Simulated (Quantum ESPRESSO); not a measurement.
# Holding the magnetic moment of MnPt

MnPt, tetragonal, space group P4/mmm (No. 123), a = 2.828 Å and c = 3.670 Å. The total spin moment was held at a series of values (the cell holds 4 atoms), computed with LDA in Quantum ESPRESSO (a plane-wave cutoff of 544 eV and 8 × 8 × 8 k-points for the magnetic cell of 4 atoms). The second plot shows the slope dE/dM, which is the magnetic field needed to hold each moment (1 meV/μB is 17.3 T). Energies count from the state without a moment.

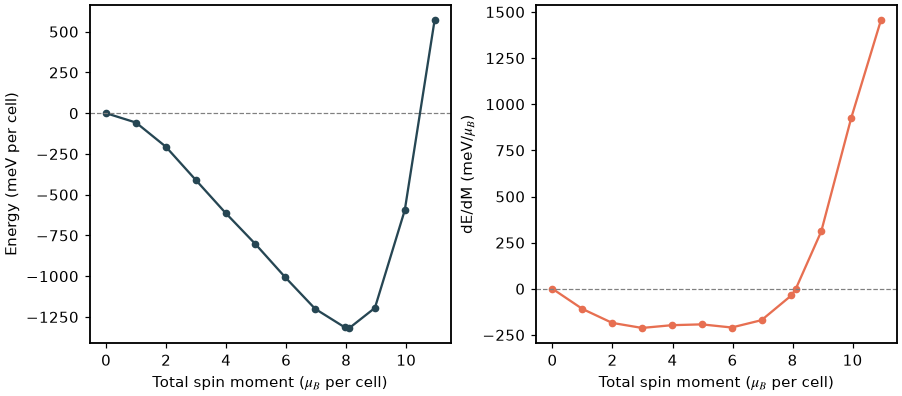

The energy falls as soon as a moment forms, so the state without spin is unstable, as by Stoner's criterion. A run with a free moment settles at 8.11 μB per cell, where the slope vanishes. The lowest point of the curve is 1320 meV below the state without spin. Holding 10.95 μB would take about 25000 T, far more than any laboratory magnet gives. Only uniform moments are compared here, while the real crystal is an antiferromagnet below about 970 K (arXiv:2003.11569).

Wall times in the study that this comes from, which may hold more runs than are used here (Quantum ESPRESSO's pw.x, SCF, LDA, spin-polarised, MnPt, 4 atoms, k-mesh 8×8×8, cutoff 544.2 eV): 13 runs, 36 to 52 s each, on 4 MPI ranks of Intel Xeon Platinum 8375C at 2.90GHz (Ice Lake), shared host.

[This study's Quantum ESPRESSO runs used version 7.5.]
